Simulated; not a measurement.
# The hydrogen on a lattice site H_O in LaOF (P4/nmm) at charge −1, part 2 of 2

How does the lattice of LaOF (P4/nmm) respond to H_O at charge −1, and which states lie at the filling edge? The model is a cell of 48 host atoms with 1 O taken out and 1 H put in.

Plane-wave PAW DFT, r2SCAN; relaxation and single points of a defect supercell at fixed charge in a uniform background.

So far: Set-up; Geometry, r2SCAN.

### 3. Levels and charges at this geometry

Level of this step: plane-wave PAW DFT, r2SCAN; single point of a charged defect supercell on the structure relaxed with r2SCAN.

The relaxed structure is kept and the sampling changed to a 2×2×2 shifted mesh. This run also reports how far each state near the gap is spread.

The sampling is now a 2×2×2 shifted mesh.

The input, qm1.point/input.yaml:

```yaml
crystal:
  checkpoint: "../qm1.relax_smeared.run"
  host: checkpoint
total_charge: -1
basis:
  ecutwfc: 500
  xc_grid: 2
hamiltonian:
  xc: r2scan
kpoints:
  mp_grid: { grid: [2, 2, 2], shift: [0.5, 0.5, 0.5] }
scf:
  occupations: { method: fermi_dirac, width: 0.01 }
  max_iter: 80
output:
  forces: true
  eigenvalues: true
  charged_corrections:
    epsilon: [3.78, 3.78, 3.33]
    static_epsilon: [17.99, 17.99, 12.96]
    defect_position: [0.5, 0.5, 0.75]
  eigenstates: { localisation: true }
  populations: true
  band_densities: [{ bands: [v1, v1] }, { bands: [c1, c1] }]
  write_density: true
  write_potential: true
  volumetric_format: npy
  elf: true
checkpoint:
  read: "../qm1.relax_smeared.run"
  write: "../qm1.point.run"
  compress: false
  write_wavefunctions: false
  write_every: 100000
```

Started as:

```sh
$ dft run input.yaml --threads 4 --pin off --max-ram 7536MiB --backend cpu --events-out ev --progress --plain --runs-dir out
```

Numbers of over 12 decimals in the logs are rounded to 6 here.

The log of the run:

```text
[...]
crystal.checkpoint: the structure is that of <dir>, a `relax` run, at its step 11: its result, under r2scan at a charge of -1 e; 48 atoms read, 0 with a starting moment; crystal.structure_sha256 for this input is
La: projections on atomic orbitals take those of the free atom [Kr 4d10] 4f0 5s2 5p6 5d1 6s2, of charge +0.00 (hamiltonian.pseudopotentials.projection_atoms); the dataset's partial waves leave at most 1.9e-5 of an orbital's norm unspanned inside its sphere
[...]
Crystal: 48 atoms, lattice volume = 774.560 Å³
Basis set: ecut = 500 eV, 19643 PW (Γ), exchange–correlation on 120×120×180 points (8 copies of the dense FFT grid, shifted against one another)
Bands: 238, of which v1, the nominal top of the filled ones, is band 190 counted from 1 (189 counted from 0)
Symmetry: 1 space group operations
[...]
k-points: 4 of 8 (time reversal used)
[...]
Stability of the state it starts from, as read at its close in the unpolarized treatment: not read negative (Ritz values of 1 − χ₀K, real part plus size of imaginary part, from 1.0 to 1.8, by its mixing steps under no symmetry)
[...]
SCF iter   9: F=-121831.115723 eV  HF=-121831.115723 eV  |F-HF|=4.86e-9  |Δ(HF+E_count)|=   2.12e-8  Δρ=2.20e-6  dr2=3.25e-8  dr2_τ=3.19e-9  ethr=2.63e-11  ⟨swp⟩=29.5  Hψ=9050  notcnv=0
SCF 1 converged in 9 iterations: F = -121831.115723 eV  dr2 = 3.25e-8
[...]
SCF converged after 9 iterations
Free energy (F): -121831.115723 eV
[...]
Internal energy: -121831.115723 eV  (E = F + TS)
E sigma→0 (E₀):  -121831.115723 eV
Fermi energy:    12.418907 eV
[...]
--- Forces (eV/Å), atoms counted from 1 ---
  atom   1  La     0.01758930    -0.00047127    -0.18942625
  atom   2  La    -0.01378298     0.01166351     0.02311970
  [... 7 atoms left out ...]
  atom  10  O      0.03194497    -0.02611270    -0.31598381
  [... 8 atoms left out ...]
  atom  19  La     0.05537068     0.00392541     0.12426177
  [... 2 atoms left out ...]
  atom  22  O      0.03391838     0.02815296    -0.31780309
  [... 9 atoms left out ...]
  atom  32  La     0.17555873     0.17248575     0.21136689
  [... 1 atom left out ...]
  atom  34  O      0.05120395    -0.20883171    -0.29312503
  [... 7 atoms left out ...]
  atom  42  F     -0.03534744    -0.00040139     0.07451179
  atom  43  La    -0.17410422     0.00265771     0.02808979
  atom  44  La     0.17826400    -0.17551964     0.21764436
  atom  45  H      0.03973830    -0.00058669    -0.00003541
  atom  46  O      0.04417887     0.20834040    -0.29668844
  [... 2 atoms left out ...]
  max |Σ_I F_I| component: 1.31e-3 eV/Å
[...]
F Makov-Payne    = n/a  (the rows are of the electrons' constant alone; dft place-levels tells what screens the charge)
[...]
--- Band table (eV) ---
[...]
[... further k-points left out ...]
--- Löwdin populations: 48 sites ---
  site symbol       q [e]
     0     La      9.9131
     1     La      9.9215
  [... 7 atoms left out ...]
     9      O      6.6003
  [... 8 atoms left out ...]
    18     La     10.0034
  [... 2 atoms left out ...]
    21      O      6.6005
  [... 9 atoms left out ...]
    31     La     10.0917
  [... 1 atom left out ...]
    33      O      6.5592
  [... 7 atoms left out ...]
    41      F      7.4879
    42     La     10.1192
    43     La     10.0920
    44      H      1.2132
    45      O      6.5592
  [... 2 atoms left out ...]
  spilling = 0.002218 (of n_electrons = 380.000000)
--- Band densities, each state counted as filled ---
  window                                       electrons  max residual (eV)  cut levels
  bands: [v1, v1]                               2.000000             3.3e-9           0
  bands: [c1, c1]                               2.000000             4.9e-4           0
```

Elapsed: 34 s, on 4 threads of AMD EPYC 9R45, shared host; peak memory 4.6 GiB.

Under r2SCAN at a 2×2×2 shifted mesh the largest force component on this structure is 0.32 eV/Å, so it isn't at rest in these settings.

States next to the filling edge at the first k-point, on the run's own zero (eigenstates.tsv). The participation number counts the atoms that a state is spread over, of 48; bands count from 0.

```csv
spin,band,energy (eV),occupation,participation,largest share on,share
both,184,7.481,2.00,10.0,O4,0.13
both,185,7.498,2.00,17.3,O39,0.09
both,186,7.540,2.00,10.8,H45,0.14
both,187,7.564,2.00,9.7,O33,0.17
both,188,7.577,2.00,10.6,O40,0.14
both,189,12.220,2.00,16.2,H45,0.11
both,190,12.620,0.00,16.6,H45,0.12
both,191,12.746,0.00,34.7,La19,0.05
both,192,12.764,0.00,34.7,La44,0.05
both,193,12.886,0.00,32.6,La1,0.05
both,194,12.935,0.00,31.3,La1,0.07
```

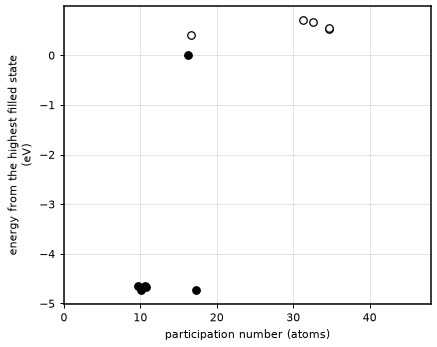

States next to the filling edge at the first k-point: energy against spread. Filled marks are occupied, open marks empty.

Under r2SCAN at the first k-point of a 2×2×2 shifted mesh, the highest filled state is spread over 16 of 48 atoms, and the lowest empty one, 0.40 eV above it, is spread over 17 of 48 atoms.

Löwdin populations of the atoms near the centre, and their excess over far atoms of the same element, which can also hold differences between inequivalent host sites (the log counts sites from 0):

| atom | distance from the centre (Å) | electrons | excess |
| --- | --- | --- | --- |
| H45 | 0.06 | 1.213 | - |
| La43 | 2.37 | 10.119 | 0.186 |
| La32 | 2.42 | 10.092 | 0.158 |
| La44 | 2.42 | 10.092 | 0.159 |
| La19 | 2.48 | 10.003 | 0.070 |
| O10 | 2.82 | 6.600 | 0.008 |
| O22 | 2.83 | 6.600 | 0.008 |
| F42 | 2.83 | 7.488 | 0.012 |

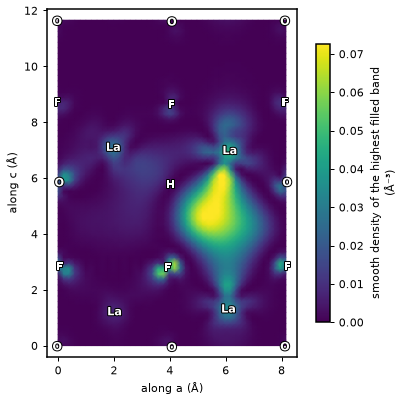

Smooth density of the highest filled band in the ac plane at fractional y = 0.500, through the centre, with atoms of La and O and F and H within 0.45 Å of it.

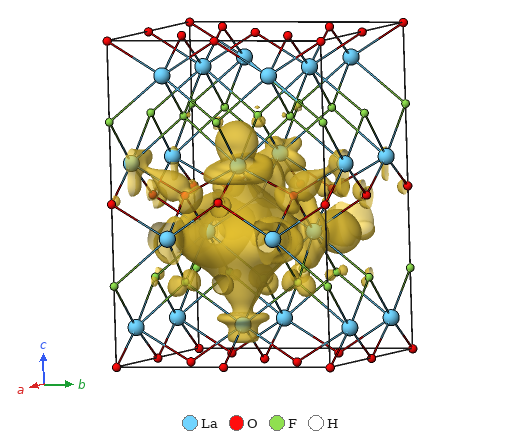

Surface of smooth density of the highest filled band = 0.0077 Å⁻³, which holds about 70 % of the integral of its size.

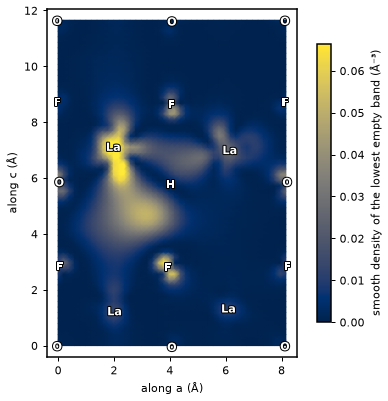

Smooth density of the lowest empty band in the ac plane at fractional y = 0.500, through the centre, with atoms of La and O and F and H within 0.45 Å of it.

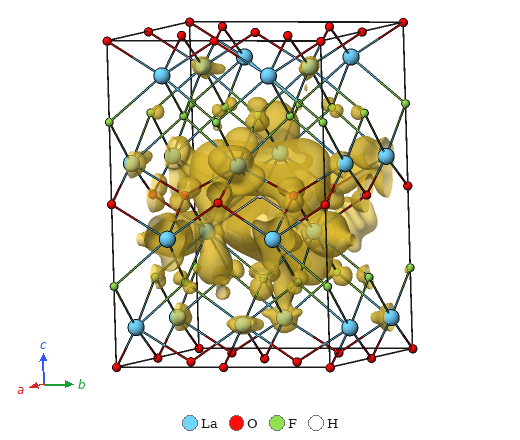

Surface of smooth density of the lowest empty band = 0.0056 Å⁻³, which holds about 70 % of the integral of its size.

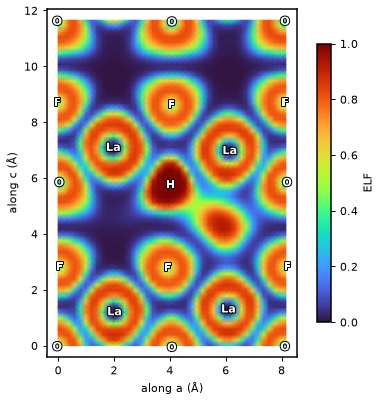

ELF in the ac plane at fractional y = 0.500, through the centre, with atoms of La and O and F and H within 0.45 Å of it. It is the smooth field of the valence electrons, not physical close to the nuclei.

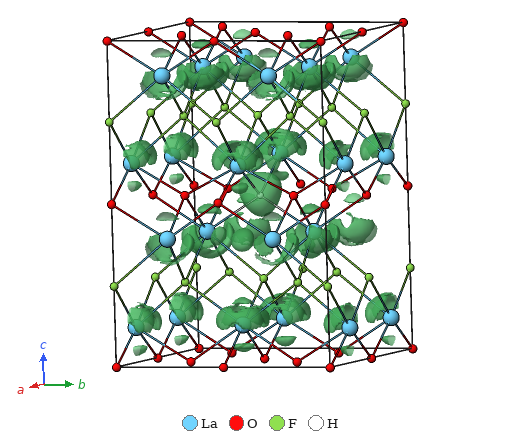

Surface of ELF = 0.85.

From the caveats of place-levels on the r2SCAN run of this state at a 2×2×2 shifted mesh, each cut to its opening words:

- charge −1: it parts from the run at its places by a charge that spreads by about 1.7 Å along one vector (1.4 Å or more is wide), by its potential at epsilon [3.78, 3.78, [...]
- charge −1: the host's ions (past the first shell or, of a walk that freed a part, those that it held) aren't shown at rest: they stand up to 0.163 Å off their sites, 0.62 [...]
- charge −1: its sublattices stand up to 0.0401 Å off the host's, which by the two runs' forces adds about +0.03 eV to its energy against the host's, and moves the band [...]

### 4. Outcome

| Item | Value |
| --- | --- |
| charge | −1 |
| total moment | none, the run has no spin polarisation |
| energy over the lowest state of this charge, uncorrected | 0.24 eV |
| energy gained in the first finished relaxation of this state as set up | 1.44 eV, from the randomly displaced start |
| largest displacement from the ideal sites | 0.16 Å |
| neighbours of H45 | La 2.40, La 2.40, La 2.43, La 2.46, O 2.79, O 2.79 Å |
| correction by place-levels, image charge and alignment (r2SCAN) | 0.16 eV |
| move of H45 off its site | 0.04 Å |
| highest filled state at the first k-point | spread over 16 of 48 atoms |
| lowest empty state at the first k-point | 0.40 eV above it, spread over 17 of 48 atoms |

At charge −1 the cell relaxes by 1.44 eV from its start (a figure that depends in part on that start) in its first finished relaxation; after the last one (r2SCAN) atoms stand up to 0.16 Å from the ideal sites; at the first k-point the highest filled state is spread over 16 of 48 atoms and the lowest empty one lies 0.40 eV above it. place-levels (r2SCAN) holds charge −1 at 2 μB (lowest) and 0 μB (0.25 eV over the lowest), and puts (0/−1) at 4.67 eV above the valence top, with a gap of 5.04 eV. Another run of this charge, with another spin or start, lies 0.24 eV lower under r2SCAN at a 2×2×2 shifted mesh, so this is not the ground state. The energy fell by 1.439 eV from the randomly displaced start; against the sites as typed, F48 ends farthest off, by 0.16 Å, once the mean shift is taken out. Limits: the images are only 8.2 Å apart; r2SCAN makes the gap too small and tends to spread out bound carriers; spin–orbit coupling, which can matter with heavy atoms, is left out; force components of up to 0.32 eV/Å remain in a run at the final settings.

[Logs are printed without paths, hosts, clocks, repeated set-up lines and the standing remarks that a program may print on its own settings, such as how far it seeks lower states.]

[Hosts, paths, dates, database ids (printed as entryN), source tags and the programs' standing remarks are cut or masked in the printed files.]

[A defect's name tells the site on which it was built; relaxed atoms can leave that site.]

[For some hosts the program warned that the k-mesh of the response run may be too coarse for force constants and the static dielectric constant; such warnings are not shown here.]
